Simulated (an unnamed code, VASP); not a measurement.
## FeNi: VASP beside the unnamed code

One calculation is typed for both programs; each brings its own data sets and cutoff. How far apart do they land?

Program: the unnamed code. Level of theory: plane waves, with VASP 6.6.1 beside it; single point at PBEsol and single point at PBEsol, DFT+U. Results are calculated unless marked as measured.

### Step 1. Starting point

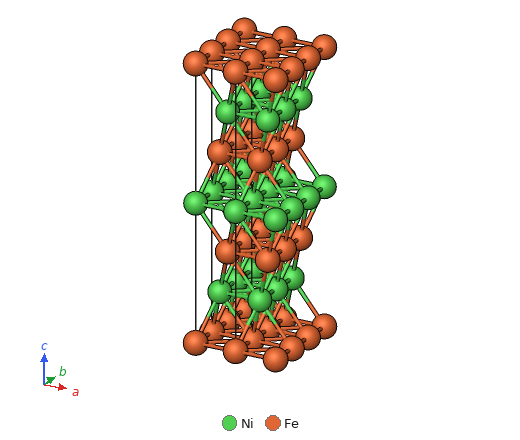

Start, viewed slightly off an axis; nickel green, iron orange. 2×3×1 cells are drawn. This picture shows the conventional cell, with its axes. Some periodic images of atoms are drawn too.

### Step 2. VASP: single point, PBEsol

With cell and atoms fixed, the geometry can't cause a difference; cores, projectors, grids and the points listed under the comparison can.

Lines of VASP's logs that name or quote its potential files are left out.

The input, INCAR:

```
SYSTEM = FeNi
PREC = Accurate
ENCUT = 350
EDIFF = 1E-06
NELM = 150
ISMEAR = 1
SIGMA = 0.05
LREAL = .FALSE.
ALGO = Normal
GGA = PS
NBANDS = 18
ISPIN = 2
MAGMOM = 1 3
LASPH = .TRUE.
LMAXMIX = 4
LORBIT = 11
LWAVE = .FALSE.
LCHARG = .FALSE.
KPAR = 2
AMIX = 0.2
BMIX = 1E-04
AMIX_MAG = 0.8
BMIX_MAG = 1E-04
NEDOS = 1200
```

The input, POSCAR:

```
FeNi
1.0
    1.2579322376      0.7262675160      4.1316480627
   -1.2579322376      0.7262675160      4.1316480627
    0.0000000000     -1.4525350320      4.1316480627
Ni Fe
1 1
Direct
    0.5000000000      0.5000000000      0.5000000000
    0.0000000000      0.0000000000      0.0000000000
```

The input, KPOINTS:

```
Automatic mesh
0
Gamma
8 8 8
0 0 0
```

Potentials, in the order of the species: Ni and Fe (PBE family, release 64).

Run with:

```sh
> mpirun -np 2 vasp_std
```

Numbers of over 12 decimals in the logs are rounded to 6 here.

The program printed:

```text
[banner, memory and clock lines left out]
running    2 mpi-ranks, on    1 nodes
 distrk:  each k-point on    1 cores,    2 groups
 distr:  one band on    1 cores,    1 groups

 POSCAR found type information on POSCAR NiFe
 POSCAR found :  2 types and       2 ions
|                                                                             |
|               ----> ADVICE to this user running VASP <----                  |
|                                                                             |
|     You enforced a specific xc type in the INCAR file but a different       |
|     [... a line on the potential file left out ...]
|     I HOPE YOU KNOW WHAT YOU ARE DOING!                                     |
|                                                                             |

 LDA part: xc-table for (Slater+PW92), standard interpolation
 POSCAR, INCAR and KPOINTS ok, starting setup
 FFT: planning ... GRIDC
 FFT: planning ... GRID_SOFT
 FFT: planning ... GRID
 WAVECAR not read
 entering main loop
       N       E                     dE             d eps       ncg     rms          rms(c)
DAV:   1     0.641471590316E+02    0.64147E+02   -0.66848E+03  5088   0.102E+03
DAV:   2    -0.149192821184E+02   -0.79066E+02   -0.71653E+02  4700   0.197E+02
DAV:   3    -0.173693113262E+02   -0.24500E+01   -0.23768E+01  5306   0.445E+01
DAV:   4    -0.173929992326E+02   -0.23688E-01   -0.23679E-01  5544   0.394E+00
DAV:   5    -0.173935481768E+02   -0.54894E-03   -0.54892E-03  5300   0.563E-01    0.159E+01
DAV:   6    -0.154518720352E+02    0.19417E+01   -0.46090E+00  5022   0.423E+01    0.101E+01
DAV:   7    -0.164527781054E+02   -0.10009E+01   -0.54344E+00  6308   0.532E+01    0.198E+01
DAV:   8    -0.149875671294E+02    0.14652E+01   -0.43440E+00  6564   0.381E+01    0.523E+00
DAV:   9    -0.149995434831E+02   -0.11976E-01   -0.78269E-02  6164   0.435E+00    0.436E+00
DAV:  10    -0.150097920176E+02   -0.10249E-01   -0.59393E-02  6748   0.478E+00    0.291E+00
DAV:  11    -0.150056091349E+02    0.41829E-02   -0.31246E-02  6214   0.411E+00    0.179E+00
DAV:  12    -0.150145327874E+02   -0.89237E-02   -0.17821E-02  7332   0.244E+00    0.152E+00
DAV:  13    -0.150116474211E+02    0.28854E-02   -0.12724E-02  5990   0.283E+00    0.211E-01
DAV:  14    -0.150115749757E+02    0.72445E-04   -0.47560E-04  6458   0.316E-01    0.154E-01
DAV:  15    -0.150116335235E+02   -0.58548E-04   -0.65600E-05  6772   0.830E-02    0.823E-02
DAV:  16    -0.150116529251E+02   -0.19402E-04   -0.11589E-05  5890   0.671E-02    0.186E-02
DAV:  17    -0.150116532034E+02   -0.27838E-06   -0.19984E-06  3180   0.227E-02
   1 F= -.15011653E+02 E0= -.15011686E+02  d E =0.970408E-04  mag=     3.2707
```

Parts of OUTCAR (step 2):

```text
ion  position               nearest neighbor table
   1  0.500  0.500  0.500-   2 2.53   2 2.53   2 2.53   2 2.53   2 2.53   2 2.53
   2  0.000  0.000  0.000-   1 2.53   1 2.53   1 2.53   1 2.53   1 2.53   1 2.53

  LATTYP: Found a trigonal (rhomboedric) cell.
 ALAT       =     4.3795403564
 COS(alpha) =     0.8349986777

 Subroutine GETGRP returns: Found 12 space group operations
 (whereof 12 operations were pure point group operations)

The static configuration has the point symmetry D_3d.

 Found     65 irreducible k-points:

   k-points           NKPTS =     65   k-points in BZ     NKDIM =     65   number of bands    NBANDS=     18

   dimension x,y,z NGX =    28 NGY =   28 NGZ =   28
   dimension x,y,z NGXF=    56 NGYF=   56 NGZF=   56

   ENCUT  =  350.0 eV  25.72 Ry    5.07 a.u.   6.68  6.68  6.68*2*pi/ulx,y,z

   NELECT =      18.0000    total number of electrons

 k-points in reciprocal lattice and weights: Automatic mesh
   0.00000000  0.00000000  0.00000000       0.002
   0.12500000 -0.00000000  0.00000000       0.012
   0.25000000 -0.00000000  0.00000000       0.012
   0.37500000  0.00000000  0.00000000       0.012
   0.50000000 -0.00000000  0.00000000       0.006
   0.12500000  0.12500000  0.00000000       0.012
   0.25000000  0.12500000  0.00000000       0.023
   0.37500000  0.12500000  0.00000000       0.023
   0.50000000  0.12500000  0.00000000       0.023
[...]
-0.37500000  0.50000000  0.37500000       0.012
   0.50000000  0.50000000  0.50000000       0.002

 average (electrostatic) potential at core
       1 -83.7752       2 -41.6664

 E-fermi :   7.2830

 spin component 1
 k-point     1 :       0.0000    0.0000    0.0000
  band No.  band energies     occupation
    ...
      8       5.9144      1.00000
      9       5.9144      1.00000
     10       6.7068      1.00000
     11       6.7068      1.00000
     12       6.9134      1.00000
     13      13.0870      0.00000
     14      28.6050      0.00000
     15      30.0477      0.00000
     16      31.4747      0.00000
     17      31.4747      0.00000
    ...

 k-point     2 :       0.1250   -0.0000    0.0000
  band No.  band energies     occupation
    ...
      7       5.0143      1.00000
      8       5.3559      1.00000
      9       5.7703      1.00000
     10       5.9653      1.00000
     11       6.6297      1.00000
     12       8.7800      0.00000
     13      13.3116      0.00000
     14      25.5947      0.00000
     15      28.4530      0.00000
     16      29.2690      0.00000
    ...

 k-point     3 :       0.2500   -0.0000    0.0000
  band No.  band energies     occupation
    ...
      7       5.2728      1.00000
      8       5.5591      1.00000
      9       5.7421      1.00000
     10       6.2066      1.00000
     11       6.4793      1.00000
     12      10.8108      0.00000
     13      14.2840      0.00000
     14      20.1060      0.00000
     15      23.9278      0.00000
     16      26.8424      0.00000
    ...

 k-point     4 :       0.3750    0.0000    0.0000
  band No.  band energies     occupation
    ...
      7       5.4641      1.00000
      8       5.8252      1.00000
      9       6.4835      1.00000
     10       6.7612      1.00000
     11       6.8928      1.00000
     12      12.5118      0.00000
     13      14.0351      0.00000
     14      18.0611      0.00000
     15      19.4856      0.00000
     16      25.3184      0.00000
    ...

 k-point     5 :       0.5000   -0.0000    0.0000
  band No.  band energies     occupation
    ...
      6       4.8783      1.00000
      7       5.6136      1.00000
      8       5.6919      1.00000
      9       6.6638      1.00000
     10       7.0254      1.00000
     11       9.4235      0.00000
     12       9.8286      0.00000
     13      15.4478      0.00000
     14      16.0175      0.00000
     15      21.3596      0.00000
    ...

 k-point     6 :       0.1250    0.1250    0.0000
  band No.  band energies     occupation
    ...
      7       5.0386      1.00000
      8       5.2644      1.00000
      9       5.8686      1.00000
     10       5.8777      1.00000
     11       6.7226      1.00000
     12       8.5215      0.00000
     13      13.6510      0.00000
     14      26.1642      0.00000
     15      27.5403      0.00000
     16      28.5173      0.00000
    ...

  Total       -1.2259582     -1.2259582     -1.4182362      0.0000000     -0.0000000     -0.0000000
  in kB      -86.7276930    -86.7276930   -100.3299748      0.0000000     -0.0000000     -0.0000000
  external PRESSURE =     -91.2617870 kB  Pullay stress =       0.0000000 kB

  energy-cutoff  :      350.00
  volume of cell :       22.65
      direct lattice vectors                 reciprocal lattice vectors
     1.257932238  0.726267516  4.131648063     0.397477690  0.229483851  0.080678056
    -1.257932238  0.726267516  4.131648063    -0.397477690  0.229483851  0.080678056
     0.000000000 -1.452535032  4.131648063     0.000000000 -0.458967703  0.080678056

 POSITION                                       TOTAL-FORCE (eV/Angst)
 -----------------------------------------------------------------------------------
      0.00000      0.00000      6.19747         0.000000     -0.000000     -0.000000
      0.00000      0.00000      0.00000        -0.000000      0.000000      0.000000
 -----------------------------------------------------------------------------------
    total drift:                                0.000000     -0.000000      0.000000

  FREE ENERGIE OF THE ION-ELECTRON SYSTEM (eV)
  ---------------------------------------------------
  free  energy   TOTEN  =       -15.0116532034 eV

  energy  without entropy=      -15.0117502442  energy(sigma->0) =      -15.01168555

 total charge
# of ion       s       p       d       tot
------------------------------------------
    1        0.505   0.513   8.295   9.312
    2        0.484   0.511   6.198   7.194
--------------------------------------------------
tot          0.989   1.023  14.493  16.506

 magnetization (x)
# of ion       s       p       d       tot
------------------------------------------
    1       -0.017  -0.043   0.739   0.679
    2       -0.005  -0.014   2.598   2.578
--------------------------------------------------
tot         -0.022  -0.058   3.337   3.256

[... 6 further parts left out ...]
```

The run ends at a pressure of -9.13 GPa.

### Step 3. The unnamed code: single point, PBEsol

The unnamed code runs on its default PAW (the set named soft_2) files.

The same cell, functional, mesh and smearing now go to the unnamed code, which takes its cutoff from its data sets.

The input, input.yaml:

```yaml
crystal:
  lattice:
    - [1.2579322376, 0.726267516, 4.1316480627]
    - [-1.2579322376, 0.726267516, 4.1316480627]
    - [0.0, -1.452535032, 4.1316480627]
  atoms:
    - { symbol: Ni, position: [0.5, 0.5, 0.5], spin: 1.0 }
    - { symbol: Fe, position: [0.0, 0.0, 0.0], spin: 3.0 }
hamiltonian:
  xc: pbesol
  pseudopotentials: { kind: paw }
magnetization:
  spin_polarized: true
kpoints:
  mp_grid: { grid: [8, 8, 8] }
scf:
  occupations: { method: methfessel_paxton, width: 0.05 }
  n_extra_bands: 8
output:
  forces: true
  stress: true
  eigenvalues: true
  write_density: true
  write_potential: true
  elf: true
  volumetric_format: npy
```

Run with:

```sh
> dft run input.yaml --threads 2 --pin off --max-ram 4608MiB --backend cpu --events-out ev --progress --plain --runs-dir out
```

The program printed:

```text
basis.fft_grid_basis auto: the FFT boxes are laid along the combinations [[1, -1, 0], [0, 1, 0], [0, -1, 1]] of the cell's own vectors, 2.516, 4.380 and 2.516 Å long. The dense box has 18×30×18 points. Along the cell's own vectors, as sized, it would have 30×30×30, 2.78 times as many. Of the 12 symmetry operations that the crystal satisfies within crystal.symmetry.tolerance (time reversal apart; of a slab, those that [...]
scf.n_extra_bands = 8 over 17 filled bands (N_el = 34.0): the run solves 25 bands
Engine: dft, aarch64-unknown-linux-gnu
Pseudopotentials: kind: paw
Pseudopotential: Ni, paw, valence charge 18, recommended cutoff 420 eV (normal), Ni.paw
Pseudopotential: Fe, paw, valence charge 16, recommended cutoff 420 eV (normal), Fe.paw
Functional definition: PBEsol
  exchange = pbesol_x
  correlation = pbesol_c
Crystal: 2 atoms, lattice volume = 22.648 Å³
Basis set: ecut = 420 eV, 457 PW (Γ), FFT grids on a1−a2, a2, −a2+a3, exchange–correlation on 36×60×36 points (8 copies of the dense FFT grid, shifted against one another)
Bands: 25, of which v1, the nominal top of the filled ones, is band 17 counted from 1 (16 counted from 0)
Symmetry: 12 space group operations
Space group: R-3m (ITA 166), of the structure as read, at distance tolerance 2.8e-5 Å
Magnetic group: BNS 166.97 (UNI 1327), of the structure as read, at distance tolerance 2.8e-5 Å
k-points: 65 of 512
Non-local potential: Ni, projectors of the file, l = 0: 3, l = 1: 2, l = 2: 3, l = 3: 1
Non-local potential: Fe, projectors of the file, l = 0: 3, l = 1: 2, l = 2: 3, l = 3: 1
PAW form: soft (Blöchl's): semilocal exchange-correlation on the pseudo side does not see the compensation charge
PAW frozen core: Ni, regenerated for the run's functional, and the local potential with it (the file was generated under x = pbe(κ = 0.804, μ = 0.219515), c = pbe(β = 0.066725))
PAW frozen core: Fe, regenerated for the run's functional, and the local potential with it (the file was generated under x = pbe(κ = 0.804, μ = 0.219515), c = pbe(β = 0.066725))
PAW one-centre angular grid: Ni, 590 points (default); XC on 64 Gauss nodes
PAW one-centre angular grid: Fe, 590 points (default); XC on 64 Gauss nodes
Initial density: superposition of atomic densities (chi_scale 0.1, normalization cell)
Starting moments: Σ|m| = 4 μB on 2 of 2 sites
Initial wavefunctions: pseudopotential atomic-orbital guess
Functional: x = pbesol(κ = 0.804, μ = 0.123457), c = pbesol(β = 0.046)
SCF iter   1: F=—  HF=-10253.439190 eV  |F-HF|=—  |Δ(HF+E_count)|=         —  Δρ=8.52e-2 (↑8.52e-2 ↓7.43e-2)  dr2=2.65e0  dr2_m=3.77e-1  M=3.248 μB ∫|m|=3.360 μB  β_m=0.30  ethr=3.10e-3  ⟨swp⟩=5.5  Hψ=12441  notcnv=0  defer=27
Mixer restart at iter 1: flushing history
preconditioner: auto → none  [metal: Δε(μ)=0.012 eV  Ē_g=11.314 eV  σ=0.050 eV  W_gap=0.13  n_scr=2 (ndim 8)  ℏωp=33.1 eV  f_vac=0.000  D(μ)=1.60/eV (n_scr^D=22)  sad-step TF]
SCF iter   2: F=—  HF=-10252.473661 eV  |F-HF|=—  |Δ(HF+E_count)|=   9.66e-1  Δρ=2.60e-2 (↑1.91e-2 ↓2.60e-2)  dr2=2.15e-1  dr2_m=2.99e-2  M=3.348 μB ∫|m|=3.484 μB  β_m=0.31  ethr=3.10e-3  ⟨swp⟩=2.6  Hψ=5930  notcnv=0  defer=346
SCF iter   3: F=—  HF=-10252.899405 eV  |F-HF|=—  |Δ(HF+E_count)|=   4.26e-1  Δρ=1.71e-2 (↑1.71e-2 ↓1.10e-2)  dr2=7.67e-2  dr2_m=2.27e-2  M=3.378 μB ∫|m|=3.533 μB  β_m=0.32  ethr=6.33e-4  ⟨swp⟩=2.5  Hψ=5417  notcnv=0  defer=348
SCF iter   4: F=—  HF=-10253.163496 eV  |F-HF|=—  |Δ(HF+E_count)|=   2.64e-1  Δρ=3.16e-2 (↑9.69e-3 ↓3.16e-2)  dr2=1.85e-1  dr2_m=5.12e-2  M=3.312 μB ∫|m|=3.471 μB  β_m=0.30  ethr=2.26e-4  ⟨swp⟩=3.0  Hψ=5730  notcnv=0  defer=353
SCF iter   5: F=—  HF=-10253.507083 eV  |F-HF|=—  |Δ(HF+E_count)|=   3.44e-1  Δρ=1.68e-2 (↑7.29e-3 ↓1.68e-2)  dr2=4.58e-2  dr2_m=2.03e-2  M=3.294 μB ∫|m|=3.468 μB  β_m=0.58  ethr=2.26e-4  ⟨swp⟩=2.7  Hψ=5449  notcnv=0  defer=353
SCF iter   6: F=—  HF=-10253.729437 eV  |F-HF|=—  |Δ(HF+E_count)|=   2.22e-1  Δρ=8.28e-3 (↑4.31e-3 ↓8.28e-3)  dr2=1.57e-2  dr2_m=5.03e-3  M=3.281 μB ∫|m|=3.470 μB  β_m=0.66  ethr=1.35e-4  ⟨swp⟩=2.2  Hψ=5400  notcnv=0  defer=355
SCF iter   7: F=—  HF=-10253.767333 eV  |F-HF|=—  |Δ(HF+E_count)|=   3.79e-2  Δρ=1.56e-3 (↑5.96e-4 ↓1.56e-3)  dr2=5.57e-4  dr2_m=1.36e-4  M=3.275 μB ∫|m|=3.470 μB  β_m=0.83  ethr=4.63e-5  ⟨swp⟩=2.1  Hψ=5106  notcnv=0  defer=355
SCF iter   8: F=—  HF=-10253.768776 eV  |F-HF|=—  |Δ(HF+E_count)|=   1.44e-3  Δρ=3.29e-4 (↑1.19e-4 ↓3.29e-4)  dr2=3.52e-5  dr2_m=7.56e-6  M=3.274 μB ∫|m|=3.471 μB  β_m=0.89  ethr=1.64e-6  ⟨swp⟩=2.1  Hψ=4719  notcnv=0  defer=355
SCF iter   9: F=—  HF=-10253.767756 eV  |F-HF|=—  |Δ(HF+E_count)|=         —  Δρ=3.92e-4 (↑3.17e-4 ↓3.92e-4)  dr2=4.77e-6  dr2_m=2.08e-5  M=3.270 μB ∫|m|=3.467 μB  β_m=0.89  ethr=1.04e-7  ⟨swp⟩=1.9  Hψ=4058  notcnv=0  defer=355
Mixer restart at iter 9: flushing history
iteration 9: the input's own smearing fills from here on; a Gaussian of 0.05 eV has filled iterations ahead of it
SCF iter  10: F=—  HF=-10253.767763 eV  |F-HF|=—  |Δ(HF+E_count)|=   7.00e-6  S|Δr|=    0.00e0  Δρ=5.55e-4 (↑1.96e-4 ↓5.55e-4)  dr2=1.31e-4  dr2_m=6.94e-6  M=3.270 μB ∫|m|=3.467 μB  β_m=0.55  ethr=1.40e-8  ⟨swp⟩=2.0  Hψ=5115  notcnv=0  defer=355  recentre
SCF iter  11: F=—  HF=-10253.767857 eV  |F-HF|=—  |Δ(HF+E_count)|=   9.34e-5  S|Δr|=    0.00e0  Δρ=2.35e-3 (↑7.30e-4 ↓2.35e-3)  dr2=2.18e-3  dr2_m=1.52e-4  M=3.270 μB ∫|m|=3.466 μB  β_m=0.39  ethr=1.40e-8  ⟨swp⟩=2.3  Hψ=5225  notcnv=0  defer=355
SCF iter  12: F=—  HF=-10253.767757 eV  |F-HF|=—  |Δ(HF+E_count)|=   9.96e-5  S|Δr|=    0.00e0  Δρ=8.14e-5 (↑8.14e-5 ↓3.65e-5)  dr2=6.09e-7  dr2_m=5.73e-7  M=3.270 μB ∫|m|=3.466 μB  β_m=0.44  ethr=1.40e-8  ⟨swp⟩=2.2  Hψ=5254  notcnv=0  defer=355
SCF iter  13: F=—  HF=-10253.767757 eV  |F-HF|=—  |Δ(HF+E_count)|=   1.60e-7  S|Δr|=    0.00e0  Δρ=4.37e-5 (↑2.53e-5 ↓4.37e-5)  dr2=5.85e-7  dr2_m=3.23e-8  M=3.270 μB ∫|m|=3.466 μB  β_m=0.37  ethr=1.79e-9  ⟨swp⟩=2.2  Hψ=4723  notcnv=0  defer=355
SCF iter  14: F=-10253.767757 eV  HF=-10253.767757 eV  |F-HF|=1.90e-8  |Δ(HF+E_count)|=   1.27e-7  S|Δr|=    0.00e0  Δρ=1.15e-5 (↑3.37e-6 ↓1.15e-5)  dr2=2.61e-8  dr2_m=8.58e-9  M=3.270 μB ∫|m|=3.466 μB  ethr=2.94e-10  ⟨swp⟩=10.3  Hψ=21024  notcnv=0
SCF 1 converged in 14 iterations: F = -10253.767757 eV  dr2 = 2.61e-8
  greatest PAW one-centre occupation: 1.002 electrons in one spin orbital (limit 2), on the Fe atom at site 1 (counted from 0), in its partial waves of l = 1
this state was not tested for a lower state beside it, because cold or Methfessel-Paxton smearing, or corrected tetrahedra, fill the levels in a way that the test cannot read (fill_not_monotonic; see scf.lower_state_search)
SCF converged after 14 iterations
Magnetization: 3.2702 μB (18.6351 up, 15.3649 down)
Absolute magnetization: 3.4670 μB (∫|ρ↑−ρ↓|, with the PAW one-centre terms)
Spin contamination: 0.0553 ħ² per cell (⟨S²⟩ above its minimum at these occupations)
Per-site moments (μB) at R_I (Å): [(0.730157, 1.037794), (2.591044, 1.037794)]
Free energy (F): -10253.767757 eV
Harris-Foulkes:  -10253.767757 eV  (|F-HF|=1.90e-8)
Internal energy: -10253.767826 eV  (E = F + TS)
E sigma→0 (E₀):  -10253.767774 eV
Entropy (-TS):   0.000069 eV (0.035 meV/atom)
Fermi energy:    17.886101 eV
--- Per-component energies (eV) ---
  E_band       = -510.013358
  E_kinetic    = 631.672372
  E_local      = -5586.922519  (includes V_loc(G=0)·N_el)
  E_nonlocal   = 857.149462
  E_hartree    = 2334.525137
  E_xc         = -201.074185
  E_vxc        = -260.063512  (∫ρ·V_xc dr)
  E_paw        = -2930.042654  (= ΣΔE_a)
  E_vpaw       = -820.894899  (= ΣTr[D̂ρ^β])
  E_aug_tail   = 0.001103  (compensation charges beyond the density's cutoff)
  E_ewald      = -5359.453033
  E_core_change = 0.376491  (= ΣΔE_core)
  E_smearing   = 0.000069  (= −TS)
  E_closure    = -0.000000  (closes the sum)
  Σ components = -10253.767757   (vs F -10253.767757, Δ=0.00e0)
--- Forces (eV/Å), atoms counted from 1 ---
  atom   1  Ni     0.00000000     0.00000000    -0.00000000
  atom   2  Fe     0.00000000     0.00000000    -0.00000000
  max |Σ_I F_I| component: 5.89e-29 eV/Å
--- Stress (GPa, compression-positive) ---
       -8.395217       0.000000       0.000000
        0.000000      -8.395217       0.000000
        0.000000       0.000000      -9.815642
  P = ⅓ Tr σ = -8.8687 GPa (-88.687 kbar)
--- Band table (eV; the first three rows and the last of 130) ---
  k-point 0 ↑: bands = [... 13 lower, 15.4547, 15.4547, 16.5145, 16.5145, 17.3182, 17.3182, 17.4372, 23.6491, ... 4 higher]
  k-point 1 ↑: bands = [... 13 lower, 15.5939, 15.6017, 15.9263, 16.3669, 16.5657, 17.2397, 19.3489, 23.8694, ... 4 higher]
  k-point 2 ↑: bands = [... 13 lower, 15.6431, 15.8649, 16.1512, 16.3355, 16.8094, 17.0868, 21.3790, 24.8373, ... 4 higher]
  k-point 64 ↓: bands = [... 13 lower, 16.9461, 17.3491, 17.3491, 18.0233, 18.0233, 19.4775, 19.4775, 32.0699, ... 4 higher]
```

The job ended after 7 s (2 threads of Arm Neoverse V1, shared host; peak memory 0.37 GiB).

The run ends at a pressure of -8.87 GPa.

### Step 4. Differences

Known differences besides the PAW data sets themselves: the data sets hold 34 valence electrons in the unnamed code (default PAW (the set named soft_2) files) and 18 in VASP; the cutoff is 420 eV in the unnamed code and 350 eV in VASP; the unnamed code makes its cores anew for this functional, VASP keeps those of its PBE data sets; site moments are counted in spheres of each program's own size. Total energies have different zeros and are not compared.

The two programs side by side:

| quantity | unnamed code | VASP | difference |
| --- | --- | --- | --- |
| pressure (GPa) | -8.87 | -9.13 | +0.26 |
| total moment (μB) | 3.27 | 3.27 | 0.00 |
| moment on Fe2 (μB) | 2.59 | 2.58 | +0.01 |
| moment on Ni1 (μB) | 0.73 | 0.68 | +0.05 |

The unnamed code's pressure holds a Pulay correction of 0.08 GPa; VASP's holds none.

### Step 5. What moves the difference

An all-electron run, which needs no data sets, serves as referee.

| run | difference in moment on Ni1 (μB) |
| --- | --- |
| as above | 0.051 |
| unnamed code's all-electron LAPW method | 0.027 |

The further unnamed-code run took 36 s on 2 threads of Arm Neoverse V1, shared host.

(Continued in part 2 of 2.)

[Lines on the potential files, build, host, timing and source positions are cut from VASP's logs without a mark.]

[Logs are printed without paths, hosts, clocks, repeated set-up lines and the standing remarks that a program may print on its own settings, such as how far it seeks lower states.]

[Hosts, paths, dates, database ids (printed as entryN), source tags and the programs' standing remarks are cut or masked in the printed files.]
